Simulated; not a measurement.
**Single-point calculation of ZnFe3C**

- system: ZnFe3C (Pm-3m, 5 atoms in the cell)
- method: DFT PBE, scalar-relativistic, plane waves, PAW, spin-polarised

The structure derives from a Materials Project entry. It belongs to a series of runs on one base structure; here: large parallel starting moments. Figures and captions count atoms from 1; the log counts them from 0 in places.

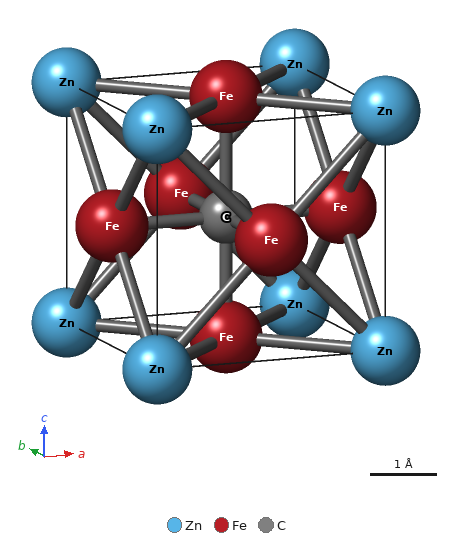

Fig. 1: The input geometry (ball-and-stick view of the cell of the calculation, seen slightly off an axis).

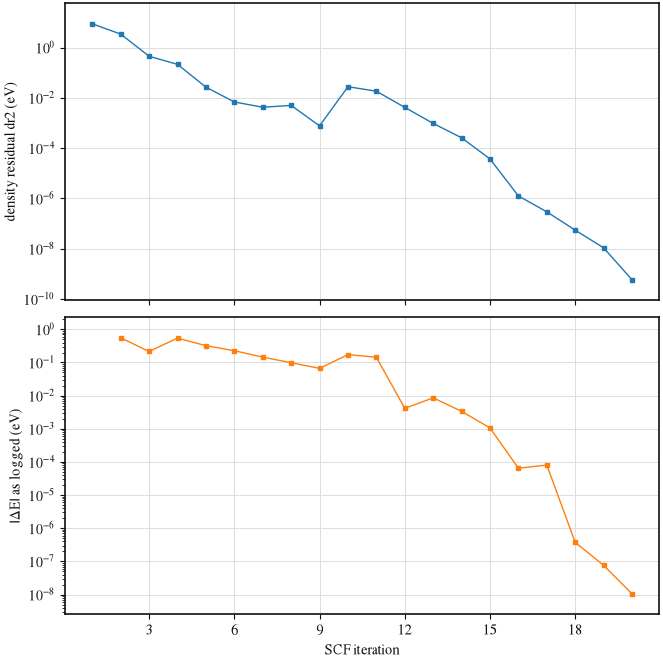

Fig. 2: Convergence of the self-consistent field: density residual dr2 and size of the energy change against the SCF iteration. The residual comes down, with one marked jump up, by a factor of about 40, at step 10.

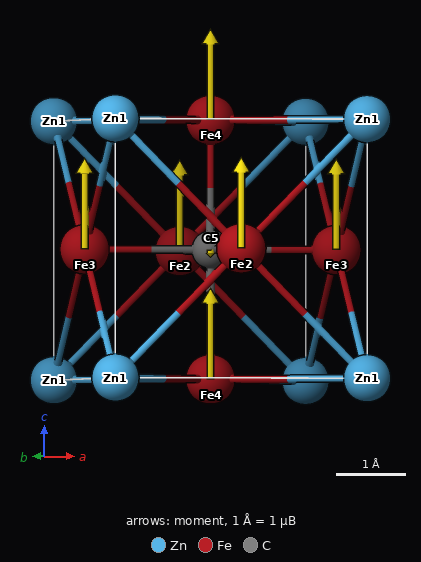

Fig. 3: Magnetic moments of the sites as yellow arrows (ball-and-stick view of the cell of the calculation, seen at an oblique angle; atoms are numbered from 1 in the order of the input); small moments hardly show. The run is collinear, so the axis drawn is arbitrary. Site moments: all 3 Fe atoms (1.34 μB); C5 (−0.12 μB); Zn1 (−0.06 μB). They are counted near the atoms and needn't add up to the moment of the cell.

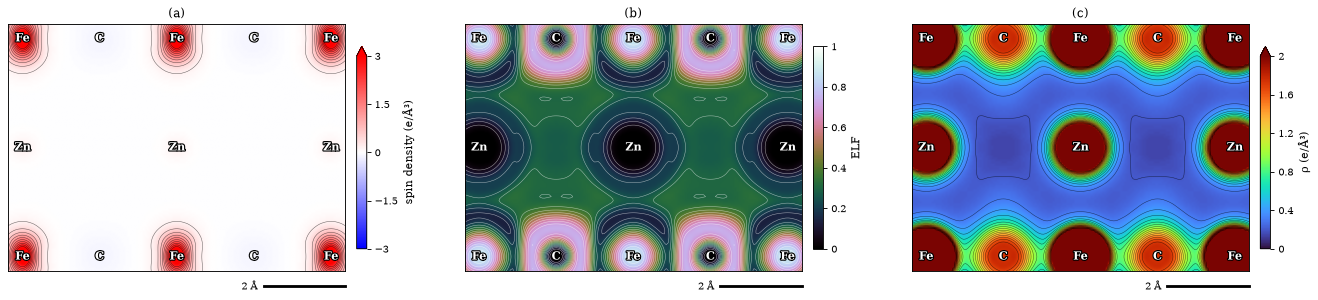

Fig. 4: (a) spin density; (b) ELF; (c) valence charge density (pseudo) on the (101) plane of the conventional cell. The section cuts through Zn, Fe and C sites. Fe–C (1.89 Å): the density is about 0.85 e/Å³ at the midpoint; the ELF is about 0.30 at the midpoint (a polar contact without a shared pair, in a metal). Zn–Fe (2.67 Å): ρ at the midpoint is about 0.24 e/Å³; the ELF is about 0.25 at the midpoint (no localised pair between them). Away from the nuclei the density in this plane falls to 0.14 e/Å³ at its lowest. The strong features right at Fe lie inside the PAW spheres (semicore, d or f shells) and say nothing about bonding. The cell of the calculation (5 atoms) carries 4.1 μB net. Core electrons are frozen (PAW), so the fields are smoothed inside the atomic spheres.

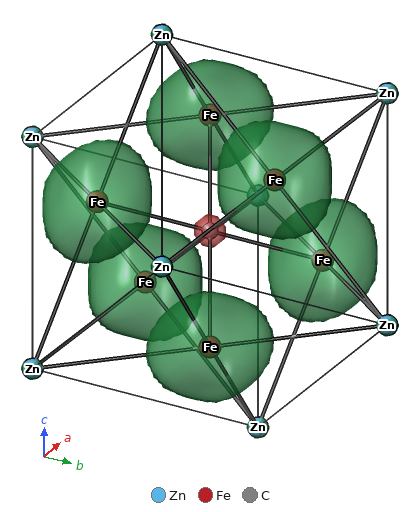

Fig. 5: Isosurfaces of the spin density at +0.1 (green) and −0.1 e/Å³ (red), seen at an oblique angle. Sticks mark near contacts. The outline is the cell set on symmetry axes. The cell of the calculation (5 atoms) carries 4.1 μB net.

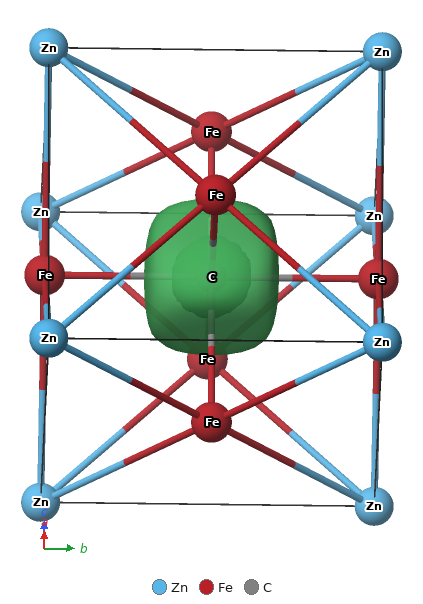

Fig. 6: Isosurface of the electron localisation function at 0.6 (green), seen at an oblique angle. Only the valence region is drawn (cores and ρ < 0.01 e/Å³ removed). Sticks mark near contacts. The outline is the cell set on symmetry axes. Along the contacts the grid gives the following. Fe–C (1.89 Å): the ELF is about 0.30 at the midpoint (a polar contact without a shared pair, in a metal). Zn–Fe (2.67 Å): the ELF is about 0.25 at the midpoint (no shared electron pair).

The input that produced these results follows, with the program's output.

**Input file**
```yaml
crystal:
  lattice:
    - [3.77289, 0.0, 0.0]
    - [0.0, 3.77289, 0.0]
    - [0.0, 0.0, 3.77289]
  atoms:
    - { symbol: Zn, position: [0.0, 0.0, 0.0] }
    - { symbol: Fe, position: [0.5, 0.0, 0.5], spin: 5.0 }
    - { symbol: Fe, position: [0.0, 0.5, 0.5], spin: 5.0 }
    - { symbol: Fe, position: [0.5, 0.5, 0.0], spin: 5.0 }
    - { symbol: C, position: [0.5, 0.5, 0.5] }
basis:
  ecutwfc: 420
kpoints:
  mp_grid: { grid: [10, 10, 10] }
hamiltonian:
  xc: pbe
scf:
  occupations: { method: gaussian, width: 0.1 }
  lower_state_search: "off"
output:
  forces: true
  stress: true
  eigenvalues: true
  populations: true
  write_density: true
  write_potential: true
  elf: true
  volumetric_format: npy
magnetization:
  spin_polarized: true
```

Command:
```bash
dft run input.yaml --threads 1 --pin off --max-ram 2560MiB --backend cpu --events-out ev --progress --plain --runs-dir out
```

**The program's output**
```
Engine: dft, aarch64-unknown-linux-gnu
Pseudopotentials: kind: paw
Pseudopotential: Zn, paw, valence charge 12, recommended cutoff 420 eV (normal), Zn.paw
Pseudopotential: Fe, paw, valence charge 16, recommended cutoff 420 eV (normal), Fe.paw
Pseudopotential: C, paw, valence charge 4, recommended cutoff 420 eV (normal), C.paw
Functional definition: PBE
  parameter kappa = 0.804
  parameter beta = 0.06672455060314922
  exchange = pbe_x(kappa = kappa, mu = beta*pi^2/3)
  correlation = pbe_c(beta = beta)
Crystal: 5 atoms, lattice volume = 53.706 Å³
Basis set: ecut = 420 eV, 1021 PW (Γ), exchange–correlation on 54×54×54 points (8 copies of the dense FFT grid, shifted against one another)
Bands: 48, of which v1, the nominal top of the filled ones, is band 32 counted from 1 (31 counted from 0)
Symmetry: 48 space group operations
Space group: Pm-3m (ITA 221), of the structure as read, at distance tolerance 3.8e-5 Å
Magnetic group: BNS 221.92 (UNI 1594), of the structure as read, at distance tolerance 3.8e-5 Å
k-points: 56 of 1000
Non-local potential: Zn, projectors of the file, l = 0: 2, l = 1: 2, l = 2: 3, l = 3: 1
Non-local potential: Fe, projectors of the file, l = 0: 3, l = 1: 2, l = 2: 3, l = 3: 1
Non-local potential: C, projectors of the file, l = 0: 2, l = 1: 2, l = 2: 1
PAW form: soft (Blöchl's): semilocal exchange-correlation on the pseudo side does not see the compensation charge
PAW one-centre angular grid: Zn, 590 points (default); XC on 64 Gauss nodes
PAW one-centre angular grid: Fe, 590 points (default); XC on 64 Gauss nodes
PAW one-centre angular grid: C, 110 points (default); XC on 64 Gauss nodes
Initial density: superposition of atomic densities (chi_scale 0.1, normalization cell, long waves kept (reshape's long-wave potential 0.00 eV rms))
Starting moments: Σ|m| = 15 μB on 3 of 5 sites
Initial wavefunctions: pseudopotential atomic-orbital guess
Functional: x = pbe(κ = 0.804, μ = 0.2195149727645171), c = pbe(β = 0.06672455060314922)
SCF iter   1: F=—  HF=-17008.918715 eV  |F-HF|=—  |Δ(HF+E_count)|=         —  Δρ=1.76e-1 (↑1.73e-1 ↓1.76e-1)  dr2=8.77e0  dr2_m=1.39e1  M=8.283 μB ∫|m|=8.828 μB  β_m=0.30  ethr=3.10e-3  ⟨swp⟩=6.9  Hψ=20097  notcnv=0  defer=25
preconditioner: auto → Kerker (q_TF=auto, 2.809 Å⁻¹)  [metal: Δε(μ)=0.020 eV  Ē_g=12.009 eV  σ=0.100 eV  W_gap=0.11  n_scr=18 (ndim 8)  ℏωp=32.0 eV  f_vac=0.000  D(μ)=4.84/eV (n_scr^D=56)]
spin=Collinear: Kerker preconditioning applied to the charge; magnetization (m = ρ↑ − ρ↓) channel mixes plain (no charge-response kernel on spin).
SCF iter   2: F=—  HF=-17009.472782 eV  |F-HF|=—  |Δ(HF+E_count)|=   5.54e-1  Δρ=1.34e-1 (↑1.34e-1 ↓1.30e-1)  dr2=3.41e0  dr2_m=8.26e0  M=7.976 μB ∫|m|=8.539 μB  β_m=0.30  ethr=3.10e-3  ⟨swp⟩=2.1  Hψ=9289  notcnv=0  defer=607
SCF iter   3: F=—  HF=-17009.688010 eV  |F-HF|=—  |Δ(HF+E_count)|=   2.15e-1  Δρ=1.10e-1 (↑1.09e-1 ↓1.10e-1)  dr2=4.48e-1  dr2_m=5.83e0  M=7.365 μB ∫|m|=8.061 μB  β_m=0.30  ethr=3.10e-3  ⟨swp⟩=2.0  Hψ=7439  notcnv=0  defer=632
SCF iter   4: F=—  HF=-17010.232915 eV  |F-HF|=—  |Δ(HF+E_count)|=   5.45e-1  Δρ=8.81e-2 (↑8.81e-2 ↓8.81e-2)  dr2=2.14e-1  dr2_m=3.78e0  M=7.010 μB ∫|m|=7.765 μB  β_m=0.30  ethr=7.01e-4  ⟨swp⟩=2.0  Hψ=7229  notcnv=0  defer=634
SCF iter   5: F=—  HF=-17010.554457 eV  |F-HF|=—  |Δ(HF+E_count)|=   3.22e-1  Δρ=7.20e-2 (↑7.20e-2 ↓6.60e-2)  dr2=2.66e-2  dr2_m=2.34e0  M=6.773 μB ∫|m|=7.570 μB  β_m=0.30  ethr=3.35e-4  ⟨swp⟩=2.1  Hψ=8327  notcnv=0  defer=633
SCF iter   6: F=—  HF=-17010.781634 eV  |F-HF|=—  |Δ(HF+E_count)|=   2.27e-1  Δρ=5.57e-2 (↑5.57e-2 ↓5.56e-2)  dr2=6.84e-3  dr2_m=1.52e0  M=6.557 μB ∫|m|=7.367 μB  β_m=0.30  ethr=4.15e-5  ⟨swp⟩=1.8  Hψ=8284  notcnv=0  defer=627
SCF iter   7: F=—  HF=-17010.926384 eV  |F-HF|=—  |Δ(HF+E_count)|=   1.45e-1  Δρ=4.65e-2 (↑4.62e-2 ↓4.65e-2)  dr2=4.23e-3  dr2_m=1.06e0  M=6.332 μB ∫|m|=7.165 μB  β_m=0.30  ethr=1.07e-5  ⟨swp⟩=2.0  Hψ=7997  notcnv=0  defer=627
SCF iter   8: F=—  HF=-17011.024861 eV  |F-HF|=—  |Δ(HF+E_count)|=   9.85e-2  Δρ=3.96e-2 (↑3.96e-2 ↓3.76e-2)  dr2=5.00e-3  dr2_m=7.34e-1  M=6.150 μB ∫|m|=6.995 μB  β_m=0.30  ethr=6.61e-6  ⟨swp⟩=2.1  Hψ=7830  notcnv=0  defer=627
Mixer restart at iter 8: flushing history
spin-set hold released at iteration 8 (site moments contracting): the magnetisation degrees of freedom join the quasi-Newton model from the next iteration; the mixer history was flushed
SCF iter   9: F=—  HF=-17011.091327 eV  |F-HF|=—  |Δ(HF+E_count)|=   6.65e-2  Δρ=3.35e-2 (↑3.34e-2 ↓3.35e-2)  dr2=7.67e-4  dr2_m=5.50e-1  M=5.958 μB ∫|m|=6.817 μB  β_m=0.36  ethr=6.61e-6  ⟨swp⟩=1.5  Hψ=7337  notcnv=0  defer=631
SCF iter  10: F=—  HF=-17011.264785 eV  |F-HF|=—  |Δ(HF+E_count)|=   1.73e-1  Δρ=2.96e-2 (↑2.96e-2 ↓2.12e-2)  dr2=2.77e-2  dr2_m=3.14e-1  M=5.041 μB ∫|m|=5.960 μB  β_m=0.47  ethr=1.20e-6  ⟨swp⟩=2.7  Hψ=10321  notcnv=0  defer=631
SCF iter  11: F=—  HF=-17011.409243 eV  |F-HF|=—  |Δ(HF+E_count)|=   1.44e-1  Δρ=9.20e-3 (↑4.50e-3 ↓9.20e-3)  dr2=1.83e-2  dr2_m=1.53e-2  M=4.137 μB ∫|m|=5.002 μB  β_m=0.66  ethr=1.20e-6  ⟨swp⟩=2.8  Hψ=11786  notcnv=0  defer=629
SCF iter  12: F=—  HF=-17011.405099 eV  |F-HF|=—  |Δ(HF+E_count)|=   4.14e-3  Δρ=1.07e-2 (↑9.30e-3 ↓1.07e-2)  dr2=4.17e-3  dr2_m=4.86e-2  M=4.023 μB ∫|m|=4.736 μB  β_m=0.72  ethr=1.20e-6  ⟨swp⟩=2.6  Hψ=9816  notcnv=0  defer=629
SCF iter  13: F=—  HF=-17011.413682 eV  |F-HF|=—  |Δ(HF+E_count)|=   8.58e-3  Δρ=6.18e-3 (↑6.05e-3 ↓6.18e-3)  dr2=9.63e-4  dr2_m=1.76e-2  M=4.137 μB ∫|m|=4.932 μB  β_m=0.72  ethr=1.20e-6  ⟨swp⟩=2.2  Hψ=9628  notcnv=0  defer=629
SCF iter  14: F=—  HF=-17011.417040 eV  |F-HF|=—  |Δ(HF+E_count)|=   3.36e-3  Δρ=3.15e-3 (↑3.05e-3 ↓3.15e-3)  dr2=2.58e-4  dr2_m=4.54e-3  M=4.114 μB ∫|m|=4.877 μB  β_m=0.84  ethr=1.20e-6  ⟨swp⟩=2.1  Hψ=6946  notcnv=0  defer=629
SCF iter  15: F=—  HF=-17011.418098 eV  |F-HF|=—  |Δ(HF+E_count)|=   1.06e-3  Δρ=8.24e-4 (↑7.44e-4 ↓8.24e-4)  dr2=3.72e-5  dr2_m=2.82e-4  M=4.097 μB ∫|m|=4.836 μB  β_m=0.65  ethr=4.03e-7  ⟨swp⟩=2.1  Hψ=7465  notcnv=0  defer=629
SCF iter  16: F=—  HF=-17011.418162 eV  |F-HF|=—  |Δ(HF+E_count)|=   6.46e-5  Δρ=3.69e-5 (↑3.53e-5 ↓3.69e-5)  dr2=1.26e-6  dr2_m=2.29e-7  M=4.092 μB ∫|m|=4.823 μB  β_m=0.71  ethr=5.81e-8  ⟨swp⟩=2.0  Hψ=6957  notcnv=0  defer=629
SCF iter  17: F=—  HF=-17011.418082 eV  |F-HF|=—  |Δ(HF+E_count)|=   8.04e-5  Δρ=6.37e-5 (↑6.37e-5 ↓6.32e-5)  dr2=2.94e-7  dr2_m=1.89e-6  M=4.092 μB ∫|m|=4.823 μB  β_m=0.71  ethr=1.97e-9  ⟨swp⟩=2.1  Hψ=7256  notcnv=0  defer=629
SCF iter  18: F=—  HF=-17011.418083 eV  |F-HF|=—  |Δ(HF+E_count)|=   3.76e-7  Δρ=3.14e-5 (↑3.14e-5 ↓2.87e-5)  dr2=5.50e-8  dr2_m=4.26e-7  M=4.091 μB ∫|m|=4.822 μB  β_m=0.76  ethr=1.56e-10  ⟨swp⟩=12.6  Hψ=39083  notcnv=0
iter 19 did not close the SCF: its close was put off for a magnetic moment that had not settled (scf_convergence_deferred on its scf_iter line)
SCF iter  19: F=-17011.418083 eV  HF=-17011.418083 eV  |F-HF|=5.49e-10  |Δ(HF+E_count)|=   7.60e-8  Δρ=1.15e-5 (↑1.15e-5 ↓1.09e-5)  dr2=1.09e-8  dr2_m=5.83e-8  M=4.091 μB ∫|m|=4.822 μB  β_m=0.83  ethr=8.59e-11  ⟨swp⟩=6.8  Hψ=24800  notcnv=0
SCF iter  20: F=-17011.418083 eV  HF=-17011.418083 eV  |F-HF|=7.28e-12  |Δ(HF+E_count)|=   1.05e-8  Δρ=2.51e-6 (↑1.79e-6 ↓2.51e-6)  dr2=5.85e-10  dr2_m=2.10e-9  M=4.091 μB ∫|m|=4.822 μB  ethr=1.70e-11  ⟨swp⟩=5.1  Hψ=26247  notcnv=0
SCF 1 converged in 20 iterations: F = -17011.418083 eV  dr2 = 5.85e-10
  greatest PAW one-centre occupation: 1.001 electrons in one spin orbital (limit 2), on the Fe atom at site 3 (counted from 0), in its partial waves of l = 1
SCF converged after 20 iterations
Magnetization: 4.0915 μB (34.0457 up, 29.9543 down)
Absolute magnetization: 4.8209 μB (∫|ρ↑−ρ↓|, with the PAW one-centre terms)
Spin contamination: 0.0816 ħ² per cell (⟨S²⟩ above its minimum at these occupations)
Per-site moments (μB) at R_I (Å): [(-0.06428077160377688, 1.1004823927642517), (1.3446724176266547, 0.7781585625), (1.3446724176266551, 0.7781585625), (1.3446724176266553, 0.7781585625), (-0.12295796686093444, 0.7781585625)]
Free energy (F): -17011.418083 eV
Harris-Foulkes:  -17011.418083 eV  (|F-HF|=7.28e-12)
Internal energy: -17011.397893 eV  (E = F + TS)
E sigma→0 (E₀):  -17011.407988 eV
Entropy (-TS):   -0.020189 eV (-4.038 meV/atom)
Fermi energy:    16.252269 eV
--- Per-component energies (eV) ---
  E_band       = -606.726720
  E_kinetic    = 1279.192186
  E_local      = -8261.507395  (includes V_loc(G=0)·N_el)
  E_nonlocal   = 1288.256443
  E_hartree    = 3473.307964
  E_xc         = -541.894788
  E_vxc        = -571.020646  (∫ρ·V_xc dr)
  E_paw        = -6018.898374  (= ΣΔE_a)
  E_vpaw       = -1288.267166  (= ΣTr[D̂ρ^β])
  E_aug_tail   = 0.002460  (compensation charges beyond the density's cutoff)
  E_ewald      = -8229.856388
  E_smearing   = -0.020189  (= −TS)
  E_closure    = 0.000000  (closes the sum)
  Σ components = -17011.418083   (vs F -17011.418083, Δ=0.00e0)
--- Forces (eV/Å), atoms counted from 1 ---
  atom   1  Zn    -0.00000000    -0.00000000    -0.00000000
  atom   2  Fe     0.00000000    -0.00000000    -0.00000000
  atom   3  Fe     0.00000000     0.00000000    -0.00000000
  atom   4  Fe     0.00000000     0.00000000     0.00000000
  atom   5  C     -0.00000000     0.00000000     0.00000000
  max |Σ_I F_I| component: 2.25e-28 eV/Å
--- Stress (GPa, compression-positive) ---
       -0.991563      -0.000000       0.000000
        0.000000      -0.991563       0.000000
       -0.000000       0.000000      -0.991563
  P = ⅓ Tr σ = -0.9916 GPa (-9.916 kbar)
--- Band table (eV; the first three rows and the last of 112) ---
  k-point 0 ↑: bands = ["-71.5624", "-71.5240", "-71.5240", "-37.6991", "-37.6991", "-37.6991", "-37.6114", "-37.6114", "-37.6114", "-37.5226", "-37.5226", "-37.5226", "2.6053", "8.9152", "9.1937", "9.1937", "9.3588", "9.3588", "9.3588", "12.7979", "12.7979", "12.7979", "13.1540", "13.1540", "13.1540", "13.4645", "13.4645", "14.8075", "14.8075", "14.8075", "15.1320", "15.1320", "16.0324", "16.0498", "16.0498", "16.0498", "20.0964", "20.8808", "20.8808", "20.8808", "23.2627", "23.2627", "28.7955", "28.7955", "28.7955", "28.9909", "32.0596", "32.0596"]
  k-point 1 ↑: bands = ["-71.5616", "-71.5248", "-71.5240", "-37.6968", "-37.6968", "-37.6953", "-37.6120", "-37.6120", "-37.6116", "-37.5267", "-37.5243", "-37.5243", "2.6779", "8.9687", "9.2060", "9.2173", "9.3616", "9.3616", "9.3646", "12.6559", "12.6709", "12.6709", "12.8055", "13.1987", "13.1987", "13.4847", "13.5155", "14.7879", "14.8173", "14.8173", "15.1315", "15.2343", "15.9878", "16.0499", "16.1317", "16.1317", "19.9875", "20.7861", "20.9816", "20.9816", "23.2927", "23.8240", "28.3076", "28.3927", "28.3927", "29.2373", "32.0930", "32.3031"]
  k-point 2 ↑: bands = ["-71.5592", "-71.5272", "-71.5240", "-37.6902", "-37.6902", "-37.6844", "-37.6140", "-37.6140", "-37.6120", "-37.5383", "-37.5290", "-37.5290", "2.8811", "9.0317", "9.2381", "9.3444", "9.3689", "9.3689", "9.3798", "11.8124", "12.4440", "12.4440", "12.8264", "13.2190", "13.2190", "13.3406", "13.6633", "14.7355", "14.8232", "14.8232", "15.1289", "15.1816", "15.8582", "16.0502", "16.3693", "16.3693", "19.8846", "20.6881", "21.2414", "21.2414", "23.3889", "25.0630", "27.2802", "27.6093", "27.6093", "29.9234", "32.1946", "32.2679"]
  k-point 55 ↓: bands = ["-69.8347", "-69.8347", "-69.8347", "-36.4864", "-36.2215", "-36.2215", "-35.8445", "-35.8445", "-35.8445", "-35.6967", "-35.6967", "-35.6967", "5.4008", "8.7536", "8.7536", "8.7536", "9.6023", "9.6023", "10.0660", "10.0660", "10.0660", "11.5734", "14.9324", "14.9324", "14.9324", "15.3894", "15.3894", "15.3894", "15.4435", "15.4435", "15.4435", "17.1113", "17.1113", "17.4193", "17.4193", "17.4193", "19.8246", "19.8246", "19.8246", "20.2594", "27.7827", "27.7827", "27.7827", "29.3051", "33.3345", "33.3345", "33.3345", "34.6230"]
--- Löwdin populations: 5 sites ---
  site symbol       q [e]    m [muB]
     0     Zn     11.0507    -0.0173
     1     Fe     15.7616     1.4893
     2     Fe     15.7616     1.4893
     3     Fe     15.7616     1.4893
     4      C      4.7228    -0.1912
  spilling = 0.014716 (of n_electrons = 64.000000)
```

**File populations.tsv**
```
# site	symbol	l	j	q_up	q_dn
# orbitals = lowdin
# n_electrons = 64.000000
# spilling = 0.014716
0	Zn	0_4S	-	0.528918	0.563528
0	Zn	2_3D	-	4.987800	4.970452
1	Fe	0_3S	-	0.988902	0.989836
1	Fe	0_4S	-	0.360361	0.378943
1	Fe	1_3P	-	2.996447	2.996905
1	Fe	2_3D	-	4.279697	2.770464
2	Fe	0_3S	-	0.988902	0.989836
2	Fe	0_4S	-	0.360361	0.378943
2	Fe	1_3P	-	2.996447	2.996905
2	Fe	2_3D	-	4.279697	2.770464
3	Fe	0_3S	-	0.988902	0.989836
3	Fe	0_4S	-	0.360361	0.378943
3	Fe	1_3P	-	2.996447	2.996905
3	Fe	2_3D	-	4.279697	2.770464
4	C	0_2S	-	0.678308	0.688990
4	C	1_2P	-	1.587519	1.767996
```

**Results in brief**

- outcome: converged
- space group (tolerance 0.01 Å): Pm-3m (221)
- electrons treated: 64
- free energy: −17011.4181 eV
- Fermi energy: 16.252 eV
- gap on the k-point mesh: none (metallic)
- net moment of the cell: 4.09 μB
- integrated absolute moment: 4.82 μB
- pressure: −0.99 GPa
- largest force (length of the vector): under 0.001 eV/Å
- hardware: 1 thread of Arm Neoverse V2, 24 GiB of memory available, shared host
- wall time: 35 s
- peak memory: 0.47 GiB
